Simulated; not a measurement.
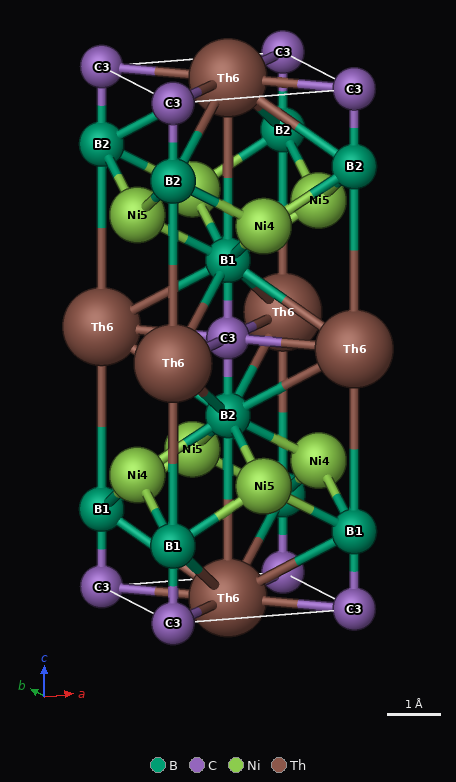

*The structure (ball-and-stick view of the cell 2 times as large as that of the calculation, set on its symmetry axes, seen slightly off an axis; atoms are numbered from 1 in the order of the input).*

ThNi2B2C: density-of-states calculation (part 1 of 2)

ThNi2B2C (6 atoms in the cell), computed with DFT PBE+U by linear response, scalar-relativistic, plane waves, PAW, spin-polarised.

The structure derives from a Materials Project entry. It belongs to a series of runs on one base structure; here: U by linear-response. Figures and captions count atoms from 1; the log counts them from 0 in places.

**Log**
```
Warning: output.stress: scf.convergence.dr2_threshold = 1e-7 eV (the SCF's general default) is looser than the 6e-10 eV advised for a printed stress (1e-10 eV for each atom of the cell: 6). What an SCF threshold leaves in a stress goes as its square root, and in the free energy as the threshold itself, and one threshold admits the most on a small cell: of the crystals measured, under no hybrid functional and no lock of the moments, on runs that ended without the residual-converged pass, on stresses that held no estimate of that error, the worst erred by over 100 MPa in a component at 1e-7 eV an atom and by under 5 at 1e-10. Set scf.convergence.dr2_threshold to 6e-10 eV or tighter. The threshold is an SCF's pass mark: one that does not reach it within its budget of iterations ends unconverged, or closes short of it on a stop that the run arms, and scf.convergence.dr2_threshold's page says what that costs each kind of run
B: projections on atomic orbitals take those of the free atom [He] 2s2 2p1, of charge +0.00 (hamiltonian.pseudopotentials.projection_atoms); the dataset's partial waves leave at most 3.0e-9 of an orbital's norm unspanned inside its sphere
C: projections on atomic orbitals take those of the free atom [He] 2s2 2p2, of charge +0.00 (hamiltonian.pseudopotentials.projection_atoms); the dataset's partial waves leave at most 3.7e-9 of an orbital's norm unspanned inside its sphere
Ni: projections on atomic orbitals take those of the free atom [Ne] 3s2 3p6 3d8 4s2, of charge +0.00 (hamiltonian.pseudopotentials.projection_atoms); the dataset's partial waves leave at most 1.6e-6 of an orbital's norm unspanned inside its sphere
Th: projections on atomic orbitals take those of the free atom [Xe 4f14 5d10] 5f0 6s2 6p6 6d2 7s2, of charge +0.00 (hamiltonian.pseudopotentials.projection_atoms); the dataset's partial waves leave at most 9.8e-5 of an orbital's norm unspanned inside its sphere
Engine: dft, aarch64-unknown-linux-gnu
Pseudopotentials: kind: paw
Pseudopotential: B, paw, valence charge 3, recommended cutoff 420 eV (normal), B.paw
Pseudopotential: C, paw, valence charge 4, recommended cutoff 420 eV (normal), C.paw
Pseudopotential: Ni, paw, valence charge 18, recommended cutoff 420 eV (normal), Ni.paw
Pseudopotential: Th, paw, valence charge 12, recommended cutoff 420 eV (normal), Th.paw
Functional definition: PBE
  parameter kappa = 0.804
  parameter beta = 0.06672455060314922
  exchange = pbe_x(kappa = kappa, mu = beta*pi^2/3)
  correlation = pbe_c(beta = beta)
davidson cushion auto → off  (block headroom 7 ≥ Hubbard manifold empty extent 7; pin scf.eigensolver.cushion to override)
LR-U cycle 1: input U_eff = [0.000] eV
Crystal: 6 atoms, lattice volume = 69.361 Å³
Basis set: ecut = 420 eV, 1349 PW (Γ), exchange–correlation on 80×80×80 points (8 copies of the dense FFT grid, shifted against one another)
Bands: 36, of which v1, the nominal top of the filled ones, is band 29 counted from 1 (28 counted from 0)
Symmetry: 8 space group operations
Space group: I-4m2 (ITA 119), of the structure as read, at distance tolerance 4.1e-5 Å
Magnetic group: BNS 139.538 (UNI 1198), of the structure as read, at distance tolerance 4.1e-5 Å
k-points: 102 of 1000 (time reversal used)
Non-local potential: B, projectors of the file, l = 0: 2, l = 1: 2, l = 2: 1
Non-local potential: C, projectors of the file, l = 0: 2, l = 1: 2, l = 2: 1
Non-local potential: Ni, projectors of the file, l = 0: 3, l = 1: 2, l = 2: 3, l = 3: 1
Non-local potential: Th, projectors of the file, l = 0: 3, l = 1: 2, l = 2: 2, l = 3: 3
PAW form: soft (Blöchl's): semilocal exchange-correlation on the pseudo side does not see the compensation charge
PAW one-centre angular grid: B, 110 points (default); XC on 64 Gauss nodes
PAW one-centre angular grid: C, 110 points (default); XC on 64 Gauss nodes
PAW one-centre angular grid: Ni, 590 points (default); XC on 64 Gauss nodes
PAW one-centre angular grid: Th, 590 points (default); XC on 64 Gauss nodes
Initial density: superposition of atomic densities (chi_scale 0.1, normalization cell, long waves kept (reshape's long-wave potential 0.01 eV rms))
Starting moments: Σ|m| = 1.6 μB on 2 of 6 sites
Starting magnetic order: antiferromagnet; an inversion exchanges its spin sublattices: spin-degenerate at every k-point
Initial wavefunctions: pseudopotential atomic-orbital guess
Functional: x = pbe(κ = 0.804, μ = 0.2195149727645171), c = pbe(β = 0.06672455060314922)
iter 1 solved again at ethr=2.26e-2 eV; its pass at ethr=1.00e-1 eV (dr2=1.31e1 eV) is discarded
SCF iter   1: F=—  HF=-25480.464419 eV  |F-HF|=—  |Δ(HF+E_count)|=         —  Δρ=7.28e-2 (↑7.28e-2 ↓7.28e-2)  dr2=1.29e1  dr2_m=5.06e-1  M=0.000 μB ∫|m|=0.845 μB  β_m=0.30  ethr=2.26e-2  ⟨swp⟩=2.1  Hψ=36349  notcnv=0
preconditioner: auto → Kerker (q_TF=auto, 2.648 Å⁻¹)  [metal: Δε(μ)=0.006 eV  Ē_g=8.396 eV  σ=0.050 eV  W_gap=0.07  n_scr=24 (ndim 8)  ℏωp=28.2 eV  f_vac=0.000  D(μ)=5.37/eV (n_scr^D=62)]
spin=Collinear: Kerker preconditioning applied to the charge; magnetization (m = ρ↑ − ρ↓) channel mixes plain (no charge-response kernel on spin).
SCF iter   2: F=—  HF=-25479.612088 eV  |F-HF|=—  |Δ(HF+E_count)|=   8.52e-1  Δρ=6.39e-2 (↑6.38e-2 ↓6.39e-2)  dr2=6.28e0  dr2_m=8.52e-1  M=-0.000 μB ∫|m|=0.427 μB  β_m=0.30  ethr=2.23e-2  ⟨swp⟩=3.1  Hψ=16150  notcnv=0
SCF iter   3: F=—  HF=-25479.039776 eV  |F-HF|=—  |Δ(HF+E_count)|=   5.72e-1  Δρ=3.03e-2 (↑3.03e-2 ↓3.03e-2)  dr2=1.51e0  dr2_m=3.78e-1  M=0.000 μB ∫|m|=0.460 μB  β_m=0.30  ethr=1.08e-2  ⟨swp⟩=3.0  Hψ=15067  notcnv=0
SCF iter   4: F=—  HF=-25478.868177 eV  |F-HF|=—  |Δ(HF+E_count)|=   1.72e-1  Δρ=2.46e-2 (↑2.45e-2 ↓2.46e-2)  dr2=3.15e-1  dr2_m=2.63e-1  M=-0.000 μB ∫|m|=0.390 μB  β_m=0.30  ethr=2.60e-3  ⟨swp⟩=5.7  Hψ=22906  notcnv=0  defer=7
SCF iter   5: F=—  HF=-25478.864082 eV  |F-HF|=—  |Δ(HF+E_count)|=   4.10e-3  Δρ=2.26e-2 (↑2.26e-2 ↓2.22e-2)  dr2=4.29e-1  dr2_m=2.11e-1  M=0.000 μB ∫|m|=0.295 μB  β_m=0.30  ethr=5.43e-4  ⟨swp⟩=5.5  Hψ=21635  notcnv=0  defer=39
iter 6 solved again at ethr=3.43e-5 eV; its pass at ethr=5.43e-4 eV (dr2=1.99e-2 eV) is discarded
SCF iter   6: F=—  HF=-25478.840139 eV  |F-HF|=—  |Δ(HF+E_count)|=   2.39e-2  Δρ=1.48e-2 (↑1.38e-2 ↓1.48e-2)  dr2=1.32e-2  dr2_m=1.29e-1  M=-0.001 μB ∫|m|=0.262 μB  β_m=0.30  ethr=3.43e-5  ⟨swp⟩=5.9  Hψ=35383  notcnv=0  defer=110
eigensolver tolerance schedule: the retry pair's looser diagonalisation over-reported the residual by 0.51 of it (diagonalisation noise at 0.56 of the residual, at the tolerance the schedule requests for it); recorded, not acted on — ethr = c·dr2/N_el stays at c = 1.0e-1
SCF iter   7: F=—  HF=-25478.845626 eV  |F-HF|=—  |Δ(HF+E_count)|=   5.49e-3  Δρ=1.22e-2 (↑1.22e-2 ↓1.11e-2)  dr2=3.00e-3  dr2_m=8.57e-2  M=0.000 μB ∫|m|=0.224 μB  β_m=0.30  ethr=2.28e-5  ⟨swp⟩=4.3  Hψ=17092  notcnv=0  defer=41
SCF iter   8: F=—  HF=-25478.851022 eV  |F-HF|=—  |Δ(HF+E_count)|=   5.40e-3  Δρ=1.05e-2 (↑8.73e-3 ↓1.05e-2)  dr2=2.50e-3  dr2_m=5.84e-2  M=-0.001 μB ∫|m|=0.189 μB  β_m=0.30  ethr=5.17e-6  ⟨swp⟩=4.2  Hψ=16903  notcnv=0  defer=15
SCF iter   9: F=—  HF=-25478.854754 eV  |F-HF|=—  |Δ(HF+E_count)|=   3.73e-3  Δρ=8.05e-3 (↑8.05e-3 ↓7.85e-3)  dr2=4.97e-4  dr2_m=4.00e-2  M=0.000 μB ∫|m|=0.160 μB  β_m=0.30  ethr=4.31e-6  ⟨swp⟩=3.8  Hψ=16602  notcnv=0  defer=8
Mixer restart at iter 9: flushing history
spin-set hold released at iteration 9 (site moments contracting): the magnetisation degrees of freedom join the quasi-Newton model from the next iteration; the mixer history was flushed
SCF iter  10: F=—  HF=-25478.857110 eV  |F-HF|=—  |Δ(HF+E_count)|=   2.36e-3  Δρ=6.77e-3 (↑6.45e-3 ↓6.77e-3)  dr2=1.31e-4  dr2_m=2.78e-2  M=-0.000 μB ∫|m|=0.134 μB  β_m=0.48  ethr=8.56e-7  ⟨swp⟩=4.8  Hψ=17532  notcnv=0  defer=6
SCF iter  11: F=—  HF=-25478.866308 eV  |F-HF|=—  |Δ(HF+E_count)|=   9.20e-3  Δρ=6.93e-3 (↑6.93e-3 ↓4.11e-3)  dr2=5.89e-2  dr2_m=2.82e-3  M=0.001 μB ∫|m|=0.049 μB  β_m=0.41  ethr=2.25e-7  ⟨swp⟩=6.2  Hψ=29117  notcnv=0  defer=7
SCF iter  12: F=—  HF=-25478.862484 eV  |F-HF|=—  |Δ(HF+E_count)|=   3.82e-3  Δρ=8.08e-4 (↑8.08e-4 ↓7.49e-4)  dr2=1.21e-3  dr2_m=2.29e-5  M=0.000 μB ∫|m|=0.009 μB  β_m=0.36  ethr=2.25e-7  ⟨swp⟩=6.3  Hψ=28609  notcnv=0  defer=4
SCF iter  13: F=—  HF=-25478.862445 eV  |F-HF|=—  |Δ(HF+E_count)|=   3.93e-5  Δρ=5.28e-4 (↑5.17e-4 ↓5.28e-4)  dr2=5.60e-4  dr2_m=1.30e-5  M=0.000 μB ∫|m|=0.008 μB  β_m=0.32  ethr=2.25e-7  ⟨swp⟩=5.0  Hψ=20175  notcnv=0  defer=6
SCF iter  14: F=—  HF=-25478.862415 eV  |F-HF|=—  |Δ(HF+E_count)|=   2.99e-5  Δρ=2.02e-4 (↑1.70e-4 ↓2.02e-4)  dr2=5.19e-5  dr2_m=9.81e-6  M=0.000 μB ∫|m|=0.008 μB  β_m=0.62  ethr=2.25e-7  ⟨swp⟩=3.5  Hψ=15099  notcnv=0  defer=2
SCF iter  15: F=—  HF=-25478.862434 eV  |F-HF|=—  |Δ(HF+E_count)|=   1.91e-5  Δρ=7.77e-5 (↑7.77e-5 ↓7.07e-5)  dr2=9.57e-6  dr2_m=8.62e-7  M=0.000 μB ∫|m|=0.002 μB  β_m=0.81  ethr=8.95e-8  ⟨swp⟩=4.1  Hψ=17917  notcnv=0  defer=2
SCF iter  16: F=—  HF=-25478.862436 eV  |F-HF|=—  |Δ(HF+E_count)|=   2.33e-6  Δρ=5.39e-5 (↑5.39e-5 ↓4.19e-5)  dr2=4.54e-6  dr2_m=1.70e-7  M=0.000 μB ∫|m|=0.001 μB  β_m=0.84  ethr=1.65e-8  ⟨swp⟩=3.2  Hψ=14315  notcnv=0  defer=2
SCF iter  17: F=—  HF=-25478.862436 eV  |F-HF|=—  |Δ(HF+E_count)|=   1.58e-7  Δρ=6.23e-6 (↑6.23e-6 ↓4.40e-6)  dr2=2.54e-8  dr2_m=1.35e-8  M=0.000 μB ∫|m|=0.000 μB  β_m=0.92  ethr=7.82e-9  ⟨swp⟩=3.2  Hψ=14856  notcnv=0  defer=1
SCF iter  18: F=—  HF=-25478.862436 eV  |F-HF|=—  |Δ(HF+E_count)|=   1.05e-7  Δρ=6.91e-6 (↑6.91e-6 ↓3.92e-6)  dr2=5.07e-8  dr2_m=6.28e-9  M=0.000 μB ∫|m|=0.000 μB  β_m=0.92  ethr=4.38e-11  ⟨swp⟩=5.8  Hψ=27324  notcnv=0  defer=2
SCF iter  19: F=—  HF=-25478.862436 eV  |F-HF|=—  |Δ(HF+E_count)|=   1.14e-9  Δρ=3.08e-6 (↑3.08e-6 ↓2.58e-6)  dr2=1.68e-8  dr2_m=2.36e-10  M=0.000 μB ∫|m|=0.000 μB  β_m=0.84  ethr=4.38e-11  ⟨swp⟩=4.5  Hψ=18022  notcnv=0
SCF iter  20: F=—  HF=-25478.862436 eV  |F-HF|=—  |Δ(HF+E_count)|=   1.11e-9  Δρ=1.30e-6 (↑1.30e-6 ↓8.57e-7)  dr2=2.52e-9  dr2_m=6.32e-11  M=0.000 μB ∫|m|=0.000 μB  β_m=0.92  ethr=2.89e-11  ⟨swp⟩=2.0  Hψ=13310  notcnv=0
SCF iter  21: F=—  HF=-25478.862436 eV  |F-HF|=—  |Δ(HF+E_count)|=  4.00e-11  Δρ=3.39e-7 (↑8.03e-8 ↓3.39e-7)  dr2=1.06e-10  dr2_m=1.30e-11  M=0.000 μB ∫|m|=0.000 μB  β_m=0.96  ethr=4.34e-12  ⟨swp⟩=3.5  Hψ=15494  notcnv=0
SCF iter  22: F=—  HF=-25478.862436 eV  |F-HF|=—  |Δ(HF+E_count)|=  2.55e-11  Δρ=3.87e-7 (↑2.39e-7 ↓3.87e-7)  dr2=2.17e-10  dr2_m=3.77e-12  M=0.000 μB ∫|m|=0.000 μB  β_m=0.96  ethr=1.34e-12 (applied; sched 1.00e-12)  ⟨swp⟩=2.2  Hψ=13351  notcnv=0
SCF iter  23: F=—  HF=-25478.862436 eV  |F-HF|=—  |Δ(HF+E_count)|=  1.09e-11  Δρ=1.40e-7 (↑6.50e-8 ↓1.40e-7)  dr2=1.23e-11  dr2_m=3.25e-12  M=0.000 μB ∫|m|=0.000 μB  β_m=0.83  ethr=1.30e-12 (applied; sched 1.00e-12)  ⟨swp⟩=2.0  Hψ=13310  notcnv=0
SCF iter  24: F=-25478.862436 eV  HF=-25478.862436 eV  |F-HF|=7.28e-12  |Δ(HF+E_count)|=  3.64e-12  Δρ=6.00e-8 (↑6.00e-8 ↓4.45e-8)  dr2=5.66e-12  dr2_m=2.65e-13  M=0.000 μB ∫|m|=0.000 μB  ethr=1.30e-12 (applied; sched 1.00e-12)  ⟨swp⟩=2.0  Hψ=13310  notcnv=0
WARN: the starting moments were not kept: the SCF closed with an absolute magnetisation of 1.1e-6 μB, where they sum to 1.6 μB in size (2 sites). That is at most 0.1 of that sum. Measured as dr2_m measures the in/out step, that magnetisation stands 8.7e-13 eV from none, at or under the dr2_threshold of 1.0e-11 eV: it is no larger than a step whose dr2_m would equal this threshold. The system may hold no moment; this SCF shows only that its start led to no more than that. To try another start: raise the starting moments (crystal.atoms[].spin, magnetization.per_species, magnetization.initial_magnetization, or on a non-collinear deck that types none of these the spinor_matrix: blocks that start its atoms; where the total moment is fixed, keep their sum and leave initial_magnetization as it is; typed ones take the place of any that the run laid by itself, positive ones on a crystal's lanthanoids without a Hubbard term where scf.initial_density.shell_occupations: [] is typed) or, if the notice of its spin-set hold's release reads "site moments contracting" or "site moments show no strong build", lengthen the hold (scf.mixing.spin_hold: { on: { confirm: 4 } }). Each may lead to a state that holds a moment.
SCF 1 converged in 24 iterations: F = -25478.862436 eV  dr2 = 5.66e-12
  greatest PAW one-centre occupation: 1.000 electrons in one spin orbital (limit 2), on the Ni atom at site 4 (counted from 0), in its partial waves of l = 1
LR-U reference ψ shed before the perturbed-orbit SCFs — 0.15 GiB of wavefunction and exchange-operator storage released
NSCF: frozen V_eff on 102 k-points
NSCF: frozen V_eff on 102 k-points
DFPT response loops at q = (0, 0, 0) (fractional): preconditioner auto → Kerker (q_TF=auto, 2.648 Å⁻¹) (partly filled bands, converged f_vac=0.000); β = 1.00, the filter's whole step (`scf.mixing.beta` (0.30) is not read by the response loops under this deck's `scf.mixing.preconditioner`; to damp them name `kerker` or `kerker_dos`, under which they read `scf.mixing.beta`, and type it under 1.00, their step now; both keys bind the ground state too); Broyden in place of MSR1
LR-U cycle 1: largest |computed − input| of the U and V asked for = 2.4387 eV
LR-U result after 1 cycle(s), on the 1×1×1 q mesh at shift [0, 0, 0]:
  orbit [5]: n₀ = 0.6536, χ₀ = -0.2431 eV⁻¹, χ = -0.1526 eV⁻¹, U = 2.439 eV (written back: yes)
  q = [0.0000, 0.0000, 0.0000], weight 1.0000: sites [5] shifted on 102 pairs of k-points with 36 bands, 8 passes, the loops' stops and last bands leave some 6.9e-5 eV⁻¹ in χ
```

Run time: the run behind this (6 atoms in its input) took 71 s (wall time) on 8 threads of Arm Neoverse V2. The command was `dft run input.yaml --threads 8 --pin off --max-ram 12288MiB --backend cpu --events-out ev --progress --plain --runs-dir out`. The host was shared with other jobs. The program was a development build.
